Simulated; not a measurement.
# CrIr₃: exchange against distance

CrIr₃ (space group Pm3̄m, No. 221), a = 3.814 Å. The couplings belong to the ferromagnetic state, calculated with the PBE functional (a plane-wave cutoff of 420 eV and 10 × 10 × 10 k-points); the moments are 1.70 μB on Cr, counted near the atoms alone. They come from small turns of the moments, whose directions were held while everything else could respond. Energies follow E = −Σ J(ij) e(i)·e(j) over all i ≠ j (each pair enters twice) with unit vectors e; J > 0 favours parallel moments.

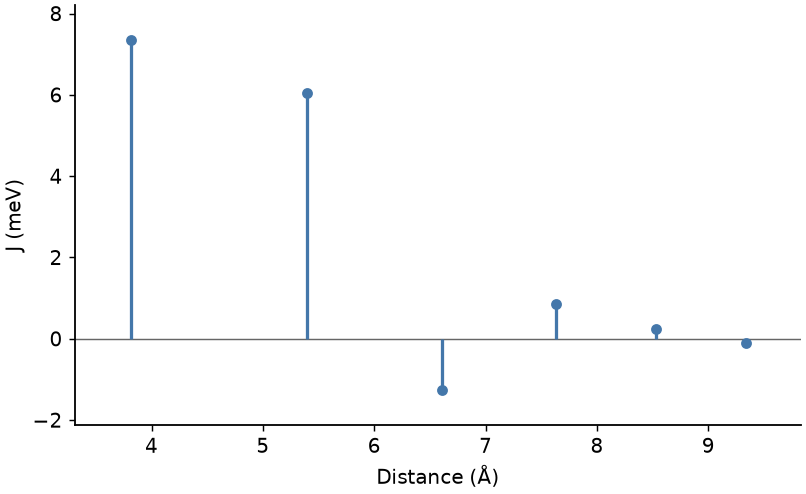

Pairs Cr–Cr at 3.81 Å (6 neighbours) have the strongest coupling: 7.34 meV, which favours parallel moments. The next strongest, 6.06 meV at 5.39 Å, also favours parallel moments. No pair farther apart than 7.63 Å has more than a tenth of the largest coupling (pairs were taken out to 11.5 Å). As a check, another collinear order lies 87.4 meV a magnetic atom higher in a self-consistent run, and 74.8 meV by the couplings. Whether the real crystal orders in this way isn't compared here. The cell is a computed one from the Materials Project, not a measured one.

What the underlying runs cost (PBE, spin-polarised, CrIr3, cutoff 420 eV), all on 2 threads of Arm Neoverse V2, shared host:

| run | atoms | k-mesh | wall time |
| --- | --- | --- | --- |
| SCF | 8 | 5×10×10 | 14 s |
| SCF, exchange couplings and bands, from a saved state | 4 | 10×10×10 | 13 min |

Each time is that of one step. Some steps read the files of earlier runs, which need not all be listed here.
